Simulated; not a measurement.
# O_i in Ga₂O₃: formation energy and charge states

An O interstitial, placed in a void with 6 neighbours (O_i) in Ga₂O₃ (C2/m), in a supercell of 120 atoms. The total energies were computed with PBEsol, at geometries from r²SCAN. Zero on the horizontal axis is the valence edge.

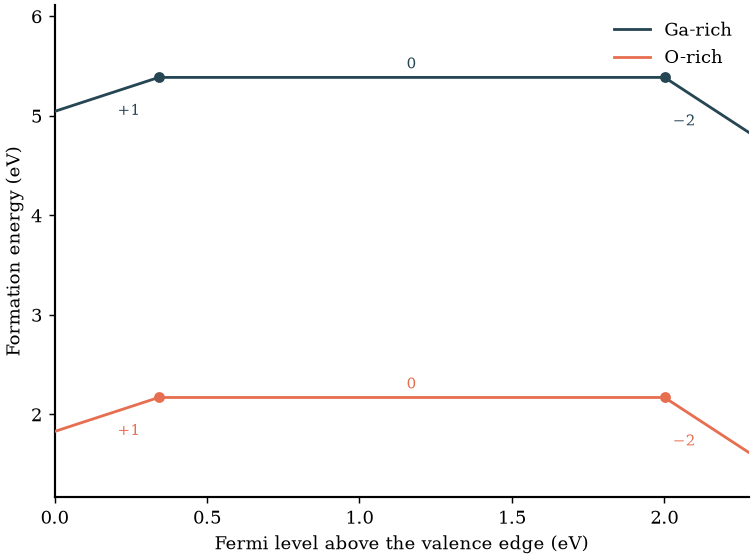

From the valence edge to the conduction edge the lowest charge state goes +1 → 0 → −2. The transition levels are ε(+1/0) = 0.34 eV and ε(0/−2) = 2.00 eV above the valence edge. −1 is never the lowest state: the defect goes from 0 straight to −2, which is called negative-U behaviour. Going from Ga-rich to O-rich conditions lowers all formation energies by 3.22 eV and leaves the transition levels where they are. Compounds other than the host aren't considered in these limits. Charge states from +1 to −2 were run. Only this site was run; in some charge states another one may be lower. The corrections for finite cell size reach 0.36 eV. The gap of 2.28 eV is that of PBEsol, which is as a rule too small; with a hybrid functional levels can move by several tenths of an eV too.

Measured cost of this study's runs, whether or not they are used above, on shared hosts:

| run | level | formula | atoms | charge | k-mesh | cutoff | hardware | wall time |
| --- | --- | --- | --- | --- | --- | --- | --- | --- |
| DFPT phonons | PBEsol | Ga2O3 | 10 | 0 | 8×8×4 | 420 eV | 1 × NVIDIA GB200 (shared by up to 2 runs) with 32 threads of Arm Neoverse V2 | 24 s |
| SCF | PBEsol | Ga48O73 | 121 | -2 | 1×1×1 | 420 eV | 1 × NVIDIA GB200 (shared by up to 2 runs) with 32 threads of Arm Neoverse V2 | 2.9 s |
| SCF and fields at the nuclei | PBEsol, spin-polarised | Ga48O73 | 121 | -2 | 1×1×1 | 420 eV | 1 × NVIDIA GB200 (shared by up to 2 runs) with 32 threads of Arm Neoverse V2 | 6.7 s |
| SCF and fields at the nuclei | PBEsol, spin-polarised | Ga48O73 | 121 | -1 | 1×1×1 | 420 eV | 1 × NVIDIA GB200 (shared by up to 2 runs) with 32 threads of Arm Neoverse V2 | 7.1 s |
| SCF | PBEsol | Ga48O73 | 121 | 0 | 1×1×1 | 420 eV | 1 × NVIDIA GB200 (shared by up to 2 runs) with 32 threads of Arm Neoverse V2 | 3.6 s |
| SCF and fields at the nuclei | PBEsol, spin-polarised | Ga48O73 | 121 | 0 | 1×1×1 | 420 eV | 1 × NVIDIA GB200 (shared by up to 2 runs) with 32 threads of Arm Neoverse V2 | 7.3 s |
| SCF and fields at the nuclei | PBEsol, spin-polarised | Ga48O73 | 121 | +1 | 1×1×1 | 420 eV | 1 × NVIDIA GB200 (shared by up to 2 runs) with 32 threads of Arm Neoverse V2 | 6.5 s |
| SCF | PBEsol | Ga2O3 | 60 | 0 | 1×1×2 | 420 eV | 1 × NVIDIA GB200 (shared by up to 2 runs) with 32 threads of Arm Neoverse V2 | 1.4 s |
| SCF and bands | PBEsol | Ga2O3 | 10 | 0 | 9×9×5 | 420 eV | 1 × NVIDIA GB200 (shared by up to 2 runs) with 32 threads of Arm Neoverse V2 | 2.7 s |
| place-levels (post-processing) | PBEsol | Ga48O73 | 121 | 0 | – | – | 32 threads of Arm Neoverse V2 | 0.5 s |

Each time is that of one step. Some steps read the files of earlier runs, which need not all be listed here.
